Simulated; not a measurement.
# Run report: Bi2Te3, field-gradient calculation

The run: field-gradient calculation of Bi2Te3 (R-3m, 5 atoms in the cell). Method and program: DFT, PBEsol, PAW with the program's default frozen-core files, scalar-relativistic, no spin polarisation.

The structure derives from an entry of the Crystallography Open Database. It belongs to a series of runs on one base structure; here: zz strain of -2 %, PAW files.

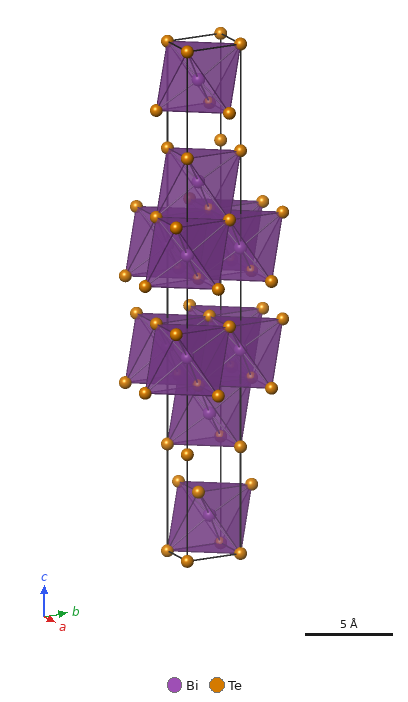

Fig. 1: The structure as given in the input (polyhedral view of the cell 3 times as large as that of the calculation, set on its symmetry axes, seen slightly off an axis; polyhedra are completed across the faces of the cell).

The input:
```yaml
crystal:
  lattice:
    - [2.1930005584, 1.2661294627, 9.9623566]
    - [-2.1930005584, 1.2661294627, 9.9623566]
    - [0.0, -2.5322589254, 9.9623566]
  atoms:
    - { symbol: Bi, position: [0.4, 0.4, 0.4] }
    - { symbol: Bi, position: [0.6, 0.6, 0.6] }
    - { symbol: Te, position: [0.0, 0.0, 0.0] }
    - { symbol: Te, position: [0.2095, 0.2095, 0.2095] }
    - { symbol: Te, position: [0.7905, 0.7905, 0.7905] }
kpoints:
  mp_grid: { grid: [7, 7, 7] }
scf:
  occupations: { method: fermi_dirac, width: 0.08 }
hamiltonian:
  xc: pbesol
  pseudopotentials: { kind: paw }
output:
  forces: true
  stress: true
  eigenvalues: true
  efg: { contact_densities: true }
```

Run on 2 threads of Intel Xeon (Granite Rapids), 64 GiB of memory available, shared host.

Launched with:
```bash
dft run input.yaml --threads 2 --pin off --max-ram 8192MiB --backend cpu --events-out ev --progress --plain --runs-dir out
```

Output:
```
basis.fft_grid_basis auto: the FFT boxes are laid along the combinations [[1, 0, -1], [0, 1, -1], [0, 0, 1]] of the cell's own vectors, 4.386, 4.386 and 10.279 Å long. The dense box has 30×30×72 points. Along the cell's own vectors, as sized, it would have 72×72×72, 5.76 times as many. Of the 12 symmetry operations that the crystal satisfies within crystal.symmetry.tolerance (time reversal apart; of a slab, those that keep its plane) the dense box along the cell's own vectors carries 12, and the one as laid loses 8 of those. basis.fft_grid_basis: typed keeps the cell's own vectors: state it where this run's energies or levels are differenced outside the engine with another run's, or held beside a run that keeps those vectors.
Te, Bi: output.efg is read without spin–orbit coupling, which moves field gradients at and beside such atoms by some per cent and up to a factor of two; PAW files take it under magnetization.noncollinear and magnetization.spin_orbit
Engine: dft, x86_64-unknown-linux-gnu
Pseudopotentials: kind: paw
Pseudopotential: Bi, paw, valence charge 15, recommended cutoff 420 eV (normal), Bi.paw
Pseudopotential: Te, paw, valence charge 16, recommended cutoff 420 eV (normal), Te.paw
Functional definition: PBEsol
  exchange = pbesol_x
  correlation = pbesol_c
Crystal: 5 atoms, lattice volume = 165.970 Å³
Basis set: ecut = 420 eV, 3261 PW (Γ), FFT grids on a1−a3, a2−a3, a3, exchange–correlation on 60×60×144 points (8 copies of the dense FFT grid, shifted against one another)
Bands: 47, of which v1, the nominal top of the filled ones, is band 39 counted from 1 (38 counted from 0)
Symmetry: 12 space group operations
Space group: R-3m (ITA 166), of the structure as read, at distance tolerance 5.5e-5 Å
k-points: 44 of 343
Non-local potential: Bi, projectors of the file, l = 0: 2, l = 1: 2, l = 2: 2, l = 3: 2
Non-local potential: Te, projectors of the file, l = 0: 2, l = 1: 2, l = 2: 2, l = 3: 2
PAW form: soft (Blöchl's): semilocal exchange-correlation on the pseudo side does not see the compensation charge
PAW frozen core: Bi, regenerated for the run's functional, and the local potential with it (the file was generated under x = pbe(κ = 0.804, μ = 0.2195149727645171), c = pbe(β = 0.06672455060314922))
PAW frozen core: Te, regenerated for the run's functional, and the local potential with it (the file was generated under x = pbe(κ = 0.804, μ = 0.2195149727645171), c = pbe(β = 0.06672455060314922))
PAW one-centre angular grid: Bi, 590 points (default); XC on 64 Gauss nodes
PAW one-centre angular grid: Te, 590 points (default); XC on 64 Gauss nodes
Initial density: superposition of atomic densities (neutral atoms: chi_scale 0, normalization atom), corrected by the library's trained network
Initial wavefunctions: pseudopotential atomic-orbital guess
Functional: x = pbesol(κ = 0.804, μ = 0.12345679012345678), c = pbesol(β = 0.046)
SCF iter   1: F=—  HF=-45189.660709 eV  |F-HF|=—  |Δ(HF+E_count)|=         —  Δρ=1.99e-3  dr2=1.10e-2  ethr=1.77e-3  ⟨swp⟩=9.2  Hψ=9001  notcnv=0
preconditioner: auto → Kerker (q_TF=auto, 2.406 Å⁻¹)  [metal: Δε(μ)=0.154 eV  Ē_g=8.491 eV  σ=0.080 eV  W_gap=0.44  n_scr=42 (ndim 8)  ℏωp=15.3 eV  f_vac=0.013  D(μ)=0.07/eV (n_scr^D=0)]
SCF iter   2: F=—  HF=-45189.654615 eV  |F-HF|=—  |Δ(HF+E_count)|=   6.09e-3  Δρ=1.24e-3  dr2=3.87e-3  ethr=1.41e-5  ⟨swp⟩=2.0  Hψ=3467  notcnv=0  defer=1
SCF iter   3: F=—  HF=-45189.654026 eV  |F-HF|=—  |Δ(HF+E_count)|=   5.90e-4  Δρ=3.75e-4  dr2=2.33e-4  ethr=4.96e-6  ⟨swp⟩=2.0  Hψ=3320  notcnv=0  defer=1
SCF iter   4: F=—  HF=-45189.653971 eV  |F-HF|=—  |Δ(HF+E_count)|=   5.53e-5  Δρ=1.61e-4  dr2=7.25e-5  ethr=2.99e-7  ⟨swp⟩=2.8  Hψ=4104  notcnv=0  defer=1
SCF iter   5: F=—  HF=-45189.653997 eV  |F-HF|=—  |Δ(HF+E_count)|=   2.62e-5  Δρ=4.06e-5  dr2=6.87e-6  ethr=9.30e-8  ⟨swp⟩=2.0  Hψ=2436  notcnv=0  defer=1
SCF iter   6: F=—  HF=-45189.653998 eV  |F-HF|=—  |Δ(HF+E_count)|=   1.38e-6  Δρ=1.37e-5  dr2=5.28e-7  ethr=8.81e-9  ⟨swp⟩=2.0  Hψ=2652  notcnv=0  defer=1
SCF iter   7: F=-45189.653998 eV  HF=-45189.653998 eV  |F-HF|=4.15e-8  |Δ(HF+E_count)|=   1.29e-7  Δρ=5.71e-6  dr2=7.61e-8  ethr=1.28e-10  ⟨swp⟩=9.7  Hψ=10105  notcnv=0
SCF 1 converged in 7 iterations: F = -45189.653998 eV  dr2 = 7.61e-8
  greatest PAW one-centre occupation: 0.998 electrons in one spin orbital (limit 2), on the Te atom at site 4 (counted from 0), in its partial waves of l = 2
SCF converged after 7 iterations
Free energy (F): -45189.653998 eV
Harris-Foulkes:  -45189.653998 eV  (|F-HF|=4.15e-8)
Internal energy: -45189.652016 eV  (E = F + TS)
E sigma→0 (E₀):  -45189.653007 eV
Entropy (-TS):   -0.001982 eV (-0.396 meV/atom)
Fermi energy:    9.559723 eV
--- Per-component energies (eV) ---
  E_band       = -978.840532
  E_kinetic    = 1147.000123
  E_local      = -6793.087586  (includes V_loc(G=0)·N_el)
  E_nonlocal   = 202.727012
  E_hartree    = 3390.861350
  E_xc         = -672.260295
  E_vxc        = -602.597169  (∫ρ·V_xc dr)
  E_paw        = -34772.331041  (= ΣΔE_a)
  E_vpaw       = -1714.619918  (= ΣTr[D̂ρ^β])
  E_aug_tail   = -0.001512  (compensation charges beyond the density's cutoff)
  E_ewald      = -7693.864019
  E_core_change = 1.303950  (= ΣΔE_core)
  E_smearing   = -0.001982  (= −TS)
  E_closure    = -0.000000  (closes the sum)
  Σ components = -45189.653998   (vs F -45189.653998, Δ=0.00e0)
--- Forces (eV/Å), atoms counted from 1 ---
  atom   1  Bi     0.00000000     0.00000000    -0.00373283
  atom   2  Bi    -0.00000000    -0.00000000     0.00373283
  atom   3  Te     0.00000000     0.00000000     0.00000000
  atom   4  Te     0.00000000     0.00000000    -0.05569590
  atom   5  Te    -0.00000000    -0.00000000     0.05569590
  max |Σ_I F_I| component: 2.31e-18 eV/Å
--- Stress (GPa, compression-positive) ---
        0.387307       0.000000       0.000000
        0.000000       0.387307      -0.000000
        0.000000      -0.000000       0.790532
  P = ⅓ Tr σ = 0.5217 GPa (5.217 kbar)
--- PAW observables at the nuclei: V_zz in 10²¹ V/m², potentials from the cell's mean, atoms counted from 1 ---
  atom   1  Bi V_zz =    +1.304408   η = 0.0000   by run symmetry: allowed
            electrostatic potential = -17829.282796 V   contact ρ = 17884136.151599 e/Å³
  atom   2  Bi V_zz =    +1.304408   η = 0.0000   by run symmetry: allowed
            electrostatic potential = -17829.282796 V   contact ρ = 17884136.151599 e/Å³
  atom   3  Te V_zz =    +7.932686   η = 0.0000   by run symmetry: allowed
            electrostatic potential = -8649.236306 V   contact ρ = 1466664.650654 e/Å³
  atom   4  Te V_zz =    -0.214508   η = 0.0000   by run symmetry: allowed
            electrostatic potential = -8649.064904 V   contact ρ = 1466681.421443 e/Å³
  atom   5  Te V_zz =    -0.214508   η = 0.0000   by run symmetry: allowed
            electrostatic potential = -8649.064904 V   contact ρ = 1466681.421443 e/Å³
--- Band table (eV; the first three rows and the last of 44) ---
  k-point 0: bands = ["-27.2124", "-27.2124", "-27.2055", "-27.2055", "-27.2046", "-27.2023", "-27.2023", "-27.2021", "-27.2019", "-27.2019", "-27.0704", "-27.0666", "-27.0666", "-27.0405", "-27.0405", "-13.6610", "-13.6610", "-13.6587", "-13.6587", "-13.6487", "-13.6473", "-13.6452", "-13.6452", "-13.6433", "-13.6433", "-4.0249", "-3.2393", "-2.0466", "0.5829", "1.0437", "7.1301", "7.4118", "7.6174", "7.6174", "7.6563", "7.6563", "8.5261", "8.5261", "9.4502", "9.6182", "10.0268", "10.0268", "11.3650", "11.6084", "11.6084", "14.2797", "14.6988"]
  k-point 1: bands = ["-27.2123", "-27.2121", "-27.2056", "-27.2052", "-27.2042", "-27.2032", "-27.2026", "-27.2023", "-27.2016", "-27.2013", "-27.0703", "-27.0666", "-27.0666", "-27.0405", "-27.0403", "-13.6631", "-13.6606", "-13.6592", "-13.6570", "-13.6476", "-13.6464", "-13.6454", "-13.6447", "-13.6439", "-13.6427", "-3.8432", "-3.0875", "-1.9172", "0.4015", "0.8794", "6.2422", "6.3718", "7.0027", "7.0550", "7.7316", "8.0496", "8.2672", "8.4931", "8.8187", "10.6631", "10.7747", "10.8235", "11.3162", "11.4718", "12.0523", "13.6351", "14.3012"]
  k-point 2: bands = ["-27.2121", "-27.2113", "-27.2060", "-27.2044", "-27.2044", "-27.2033", "-27.2029", "-27.2023", "-27.2013", "-27.2010", "-27.0700", "-27.0668", "-27.0666", "-27.0405", "-27.0398", "-13.6684", "-13.6653", "-13.6568", "-13.6541", "-13.6492", "-13.6467", "-13.6429", "-13.6419", "-13.6408", "-13.6403", "-3.3115", "-2.6769", "-1.5756", "-0.2502", "0.4177", "5.0671", "5.7605", "6.0798", "6.4722", "6.9581", "7.1205", "8.4569", "8.4704", "8.8391", "10.4244", "10.8417", "11.0637", "12.0826", "12.3029", "12.9335", "13.6490", "14.8987"]
  k-point 43: bands = ["-27.2123", "-27.2121", "-27.2056", "-27.2052", "-27.2042", "-27.2032", "-27.2026", "-27.2023", "-27.2016", "-27.2013", "-27.0703", "-27.0666", "-27.0666", "-27.0405", "-27.0403", "-13.6631", "-13.6606", "-13.6592", "-13.6570", "-13.6476", "-13.6465", "-13.6454", "-13.6447", "-13.6439", "-13.6426", "-3.6930", "-3.4116", "-1.4215", "-0.3512", "1.3335", "6.0649", "6.7254", "7.1587", "7.1603", "7.3509", "7.6233", "8.3189", "8.6521", "9.2350", "9.9978", "10.3562", "10.9891", "11.6722", "11.8051", "12.1608", "13.9952", "14.5848"]
```

Summary:

- outcome: converged
- space group (tolerance 0.01 Å): R-3m (166)
- electrons treated: 78
- free energy: −45189.6540 eV
- Fermi energy: 9.560 eV
- pressure: 0.52 GPa
- field gradient V_zz (10²¹ V/m²): Bi 1.30, Bi 1.30, Te 7.93, Te −0.21, Te −0.21
- largest force (length of the vector): 0.056 eV/Å
- wall time: 6 s (CPU time 11 s)
- peak memory: 0.69 GiB

Warnings of the run: the field gradients leave out spin–orbit coupling. Spin–orbit coupling is left out, which matters for Bi.
